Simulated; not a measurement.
# C2H4ClGe radical: one molecule under many settings

Aim: run C2H4ClGe radical under a spread of inputs, and see what each costs and gives.

Computed with an electronic-structure code, Gaussian basis. Level: the settings change from run to run.

## Step 1: The molecule

The structure was relaxed beforehand with PBE0-D4 in a triple-zeta def2 set.

SMILES `C=[CH][GeH][Cl]`, 8 atoms, charge 0, spin multiplicity 2.

Atoms are counted from 1 here; the program's logs count them from 0.

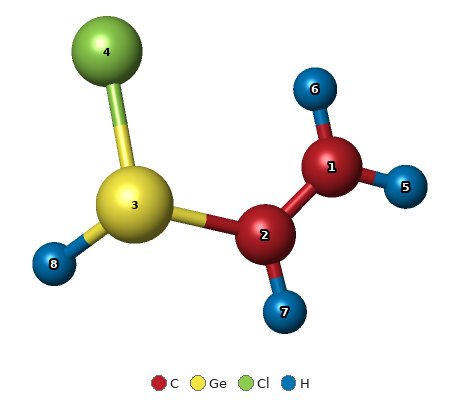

The structure; carbon red, germanium yellow, chlorine green, hydrogen blue; atoms are numbered from 1 in the order of the file.

Geometry (Å):

```xyz
8
charge 0, multiplicity 2
C    -0.12542    1.31937   -0.18609
C     0.49767    0.19387   -0.52465
Ge    0.42630   -1.42284    0.52383
Cl   -1.19139   -1.22707    1.94701
H    -0.03591    2.21999   -0.78665
H    -0.75872    1.38009    0.69357
H     1.13837    0.16991   -1.40369
H     0.14141   -2.69043   -0.31904
```

## Step 2: RPBE/cc-pVDZ

Set apart from the defaults: atoms shaken by 0.03 Å, D3(BJ) with three-body dispersion, relativity set to none, high accuracy.

in.yaml reads:

```yaml
crystal:
  periodic: [false, false, false]
  atoms:
    - {symbol: C, position_ang: [-0.150487, 1.317305, -0.185981]}
    - {symbol: C, position_ang: [0.471475, 0.206348, -0.515262]}
    - {symbol: Ge, position_ang: [0.414951, -1.384064, 0.496444]}
    - {symbol: Cl, position_ang: [-1.185678, -1.233869, 1.935593]}
    - {symbol: H, position_ang: [-0.026330, 2.307729, -0.789337]}
    - {symbol: H, position_ang: [-0.764573, 1.379464, 0.717730]}
    - {symbol: H, position_ang: [1.095791, 0.160890, -1.406944]}
    - {symbol: H, position_ang: [0.206731, -2.641086, -0.306556]}
basis:
  gaussian: {orbitals: cc-pVDZ}
magnetization: {spin_polarized: true, initial_magnetization: 1}
hamiltonian: {xc: {name: RPBE}, dispersion: d3bjatm, pseudopotentials: {relativity: none}}
accuracy: high
```

Started as:

```sh
> dft run in.yaml --threads 4 --pin off --events-out ev --progress --plain --max-ram 10444MiB
```

The log of the run:

```text
Functional definition: RPBE
  name "RPBE"
  cite "Hammer, Hansen & Nørskov, Phys. Rev. B 59, 7413 (1999) doi:10.1103/PhysRevB.59.7413"
  cite "Perdew, Burke & Ernzerhof, Phys. Rev. Lett. 77, 3865 (1996) doi:10.1103/PhysRevLett.77.3865"
  parameter kappa = 0.804
  parameter beta = 0.06672455060314922
  exchange = rpbe_x(kappa = kappa, mu = beta*pi^2/3)
  correlation = pbe_c(beta = beta)
2157 factors; integrals over basis functions are off by at most 4.4e-9 eV
mean field evaluation 1: about -71162.0585 eV, gradient 4.6e1 eV
mean field evaluation 2: about -71060.1996 eV, gradient 1.2e2 eV
mean field evaluation 4: about -71174.4217 eV, gradient 8.4e0 eV
mean field evaluation 8: about -71174.9123 eV, gradient 1.7e-1 eV
mean field evaluation 16: about -71174.9115 eV, gradient 1.7e-4 eV
mean field -71174.91145903 eV, -2615.6297520315 hartree, gradient 9.0e-8 eV, S^2 0.753167; 0 other end points of the search recorded, 0 dependent functions left out
reference -71174.91146242 eV, -2615.6297521563 hartree; 33, 32 occupied and 60, 61 virtual orbitals, 2157 factors
Total energy: -71176.15100521 eV, -2615.6753045134 hartree
```

It took 4.2 s on 4 threads of Arm Neoverse V1, shared host; peak memory 0.32 GiB.

⟨S²⟩ 0.753.

## Step 3: RPBE/cc-pVTZ-DK

This run has density fitting with def2-universal-jkfit.

in.yaml reads:

```yaml
crystal:
  periodic: [false, false, false]
  atoms:
    - {symbol: C, position_ang: [-0.125423, 1.319374, -0.186089]}
    - {symbol: C, position_ang: [0.497674, 0.193872, -0.524645]}
    - {symbol: Ge, position_ang: [0.426298, -1.422838, 0.523829]}
    - {symbol: Cl, position_ang: [-1.191392, -1.227066, 1.947011]}
    - {symbol: H, position_ang: [-0.035914, 2.219987, -0.786647]}
    - {symbol: H, position_ang: [-0.758723, 1.380093, 0.693572]}
    - {symbol: H, position_ang: [1.138368, 0.169909, -1.403687]}
    - {symbol: H, position_ang: [0.141412, -2.690431, -0.319044]}
basis:
  gaussian: {orbitals: cc-pVTZ-DK, fitting: {mean_field: def2-universal-jkfit}}
magnetization: {spin_polarized: true, initial_magnetization: 1}
hamiltonian: {xc: {name: RPBE}}
```

The command is unchanged.

The log of the run:

```text
Functional definition: RPBE
  name "RPBE"
  cite "Hammer, Hansen & Nørskov, Phys. Rev. B 59, 7413 (1999) doi:10.1103/PhysRevB.59.7413"
  cite "Perdew, Burke & Ernzerhof, Phys. Rev. Lett. 77, 3865 (1996) doi:10.1103/PhysRevLett.77.3865"
  parameter kappa = 0.804
  parameter beta = 0.06672455060314922
  exchange = rpbe_x(kappa = kappa, mu = beta*pi^2/3)
  correlation = pbe_c(beta = beta)
616 factors; integrals over basis functions are off by at most 1.1e0 eV
mean field evaluation 1: about -71793.5749 eV, gradient 5.7e1 eV
mean field evaluation 2: about -71620.3363 eV, gradient 1.4e2 eV
mean field evaluation 4: about -71810.3924 eV, gradient 1.2e1 eV
mean field evaluation 8: about -71811.3297 eV, gradient 4.7e-1 eV
mean field evaluation 16: about -71811.3316 eV, gradient 4.7e-4 eV
mean field -71811.33156808 eV, -2639.0177596583 hartree, gradient 2.9e-5 eV, S^2 0.753152; 0 other end points of the search recorded, 0 dependent functions left out
reference -71811.33160749 eV, -2639.0177611063 hartree; 33, 32 occupied and 160, 161 virtual orbitals, 616 factors
Total energy: -71811.33160749 eV, -2639.0177611063 hartree
Relativity: scalar
```

Wall time 2.8 s (4 threads of Arm Neoverse V1, shared host); peak memory 0.29 GiB.

⟨S²⟩ 0.753.

## Step 4: r2SCAN0/STO-3G

Options: relativity set to none.

Changes to in.yaml since step 3:

```diff
@@ -12,4 +12,5 @@
 basis:
-  gaussian: {orbitals: cc-pVTZ-DK, fitting: {mean_field: def2-universal-jkfit}}
+  gaussian: {orbitals: STO-3G}
 magnetization: {spin_polarized: true, initial_magnetization: 1}
-hamiltonian: {xc: {name: RPBE}}
+hamiltonian: {xc: {name: r2SCAN0}, pseudopotentials: {relativity: none}}
+output: {forces: true}
```

Same command.

The log of the run (excerpt; [...] marks lines left out):

```text
Functional definition: r2SCAN0
  name "r2SCAN0"
  cite "Bursch, Neugebauer, Ehlert & Grimme, J. Chem. Phys. 156, 134105 (2022) doi:10.1063/5.0086040"
  cite "Furness, Kaplan, Ning, Perdew & Sun, J. Phys. Chem. Lett. 11, 8208 (2020) doi:10.1021/acs.jpclett.0c02405"
  cite "Furness, Kaplan, Ning, Perdew & Sun, J. Phys. Chem. Lett. 11, 9248 (2020) doi:10.1021/acs.jpclett.0c03077"
  parent r2scan
[...]
468 factors; integrals over basis functions are off by at most 3.1e-5 eV
[...]
mean field -70367.70268843 eV, -2585.9653768579 hartree, gradient 1.1e-5 eV, S^2 0.773596; 0 other end points of the search recorded, 0 dependent functions left out
[...]
reference -70367.70269320 eV, -2585.9653770332 hartree; 33, 32 occupied and 8, 9 virtual orbitals, 468 factors
Total energy: -70367.70269320 eV, -2585.9653770332 hartree
Atom 0 at    -0.125423     1.319374    -0.186089 Å, force     0.101226     0.049420    -0.142543 eV/Å
Atom 1 at     0.497674     0.193872    -0.524645 Å, force    -0.080281    -2.235825     1.419218 eV/Å
Atom 2 at     0.426298    -1.422838     0.523829 Å, force    -0.565084    -0.026494    -2.071785 eV/Å
Atom 3 at    -1.191392    -1.227066     1.947011 Å, force     0.331090    -0.032342    -0.374407 eV/Å
Atom 4 at    -0.035914     2.219987    -0.786647 Å, force    -0.057996     0.251881    -0.084593 eV/Å
Atom 5 at    -0.758723     1.380093     0.693572 Å, force    -0.156364     0.075636     0.201786 eV/Å
Atom 6 at     1.138368     0.169909    -1.403687 Å, force     0.070007     0.108772    -0.189600 eV/Å
Atom 7 at     0.141412    -2.690431    -0.319044 Å, force     0.357402     1.808951     1.241924 eV/Å
Dipole moment:     0.423197    -0.004961    -0.376957 e Å
```

It took 2 s on 4 threads of Arm Neoverse V1, shared host.

Largest force 2.649 eV/Å, dipole 2.72 D, ⟨S²⟩ 0.774.

## Step 5: HF/aug-pcseg-2

Set apart from the defaults: atoms shaken by 0.15 Å.

in.yaml reads:

```yaml
crystal:
  periodic: [false, false, false]
  atoms:
    - {symbol: C, position_ang: [-0.182594, 1.361613, -0.204669]}
    - {symbol: C, position_ang: [0.706486, 0.006145, -0.392466]}
    - {symbol: Ge, position_ang: [0.279082, -1.266497, 0.405150]}
    - {symbol: Cl, position_ang: [-1.163940, -1.347145, 1.953414]}
    - {symbol: H, position_ang: [0.085903, 1.895047, -0.828999]}
    - {symbol: H, position_ang: [-0.763709, 1.529613, 0.530814]}
    - {symbol: H, position_ang: [1.302079, -0.025558, -1.581933]}
    - {symbol: H, position_ang: [0.051519, -2.649546, -0.449349]}
basis:
  gaussian: {orbitals: aug-pcseg-2}
magnetization: {spin_polarized: true, initial_magnetization: 1}
hamiltonian: {xc: {name: HF}}
```

Same command.

The log of the run:

```text
Functional definition: HF
  name "HF"
  cite "Fock, Z. Phys. 61, 126 (1930) doi:10.1007/BF01340294"
  parent pbe
  exchange = exact_x
  correlation = 0
1727 factors; their error is unknown
mean field evaluation 1: about -71089.7900 eV, gradient 2.7e1 eV
mean field evaluation 2: about -71093.0299 eV, gradient 1.7e1 eV
mean field evaluation 4: about -71094.9173 eV, gradient 2.1e0 eV
mean field evaluation 8: about -71095.2109 eV, gradient 7.0e-1 eV
mean field evaluation 16: about -71096.7111 eV, gradient 4.1e-2 eV
mean field evaluation 32: about -71095.4209 eV, gradient 2.1e-1 eV
mean field -71096.71112124 eV, -2612.7559426238 hartree, gradient 1.8e-5 eV, S^2 1.116384; 0 other end points of the search recorded, 0 dependent functions left out
reference -71096.71112124 eV, -2612.7559426238 hartree; 33, 32 occupied and 260, 261 virtual orbitals, 1727 factors
Total energy: -71096.71112124 eV, -2612.7559426238 hartree
```

Wall time 12 s (4 threads of Arm Neoverse V1, shared host); peak memory 1.2 GiB.

⟨S²⟩ 1.116. The spin excess of 0.37 shows a contaminated determinant.

## Step 6: B3LYP5/x2c-TZVPPall

Options: charge +1, multiplicity 1, atoms shaken by 0.08 Å, a point charge of 2.00 e beside it, relativity set to scalar.

in.yaml reads:

```yaml
crystal:
  periodic: [false, false, false]
  atoms:
    - {symbol: C, position_ang: [-0.192825, 1.412942, -0.130412]}
    - {symbol: C, position_ang: [0.447534, 0.136175, -0.641729]}
    - {symbol: Ge, position_ang: [0.360404, -1.369350, 0.405855]}
    - {symbol: Cl, position_ang: [-1.029428, -1.318501, 2.024773]}
    - {symbol: H, position_ang: [0.054426, 2.264290, -0.928187]}
    - {symbol: H, position_ang: [-0.751015, 1.272911, 0.674977]}
    - {symbol: H, position_ang: [0.962353, 0.154048, -1.325286]}
    - {symbol: H, position_ang: [0.187502, -2.686700, -0.240490]}
basis:
  gaussian: {orbitals: x2c-TZVPPall, point_charges: [{charge: 2.00, position_ang: [4.923, -0.986, 0.852]}]}
total_charge: 1
hamiltonian: {xc: {name: B3LYP5}, pseudopotentials: {relativity: scalar}}
output: {forces: true}
```

Same command.

The log of the run (excerpt; [...] marks lines left out):

```text
Functional definition: B3LYP5
  name "B3LYP5"
  cite "Stephens, Devlin, Chabalowski & Frisch, J. Phys. Chem. 98, 11623 (1994) doi:10.1021/j100096a001"
  cite "Becke, Phys. Rev. A 38, 3098 (1988) doi:10.1103/PhysRevA.38.3098"
  cite "Lee, Yang & Parr, Phys. Rev. B 37, 785 (1988) doi:10.1103/PhysRevB.37.785"
  cite "Vosko, Wilk & Nusair, Can. J. Phys. 58, 1200 (1980) doi:10.1139/p80-159"
[...]
1310 factors; their error is unknown
[...]
mean field -71792.63442570 eV, -2638.3306523490 hartree, gradient 1.9e-5 eV, S^2 0.000000; 0 other end points of the search recorded, 0 dependent functions left out
[...]
reference -71792.63466837 eV, -2638.3306612670 hartree; 32, 32 occupied and 176, 176 virtual orbitals, 1310 factors
Total energy: -71792.63466837 eV, -2638.3306612670 hartree
Relativity: scalar
Atom 0 at    -0.192825     1.412942    -0.130412 Å, force     5.651966    -2.942284    -7.843319 eV/Å
Atom 1 at     0.447534     0.136175    -0.641729 Å, force   -10.328410     4.252480    14.608996 eV/Å
Atom 2 at     0.360404    -1.369350     0.405855 Å, force    -3.187897    -0.072226     0.480389 eV/Å
Atom 3 at    -1.029428    -1.318501     2.024773 Å, force     0.916573     0.092826    -0.333986 eV/Å
Atom 4 at     0.054426     2.264290    -0.928187 Å, force    -1.437563    -1.281232     2.445047 eV/Å
Atom 5 at    -0.751015     1.272911     0.674977 Å, force    -2.546370     0.694315     3.576021 eV/Å
Atom 6 at     0.962353     0.154048    -1.325286 Å, force     9.369000     0.434469   -12.871099 eV/Å
Atom 7 at     0.187502    -2.686700    -0.240490 Å, force     0.688063    -1.182000    -0.191935 eV/Å
Dipole moment:    -0.179145     0.624283    -0.515113 e Å
```

Wall time 3.7 s (4 threads of Arm Neoverse V1, shared host); peak memory 0.57 GiB.

Largest force 18.390 eV/Å.

(Part 1 of 2 ends here.)
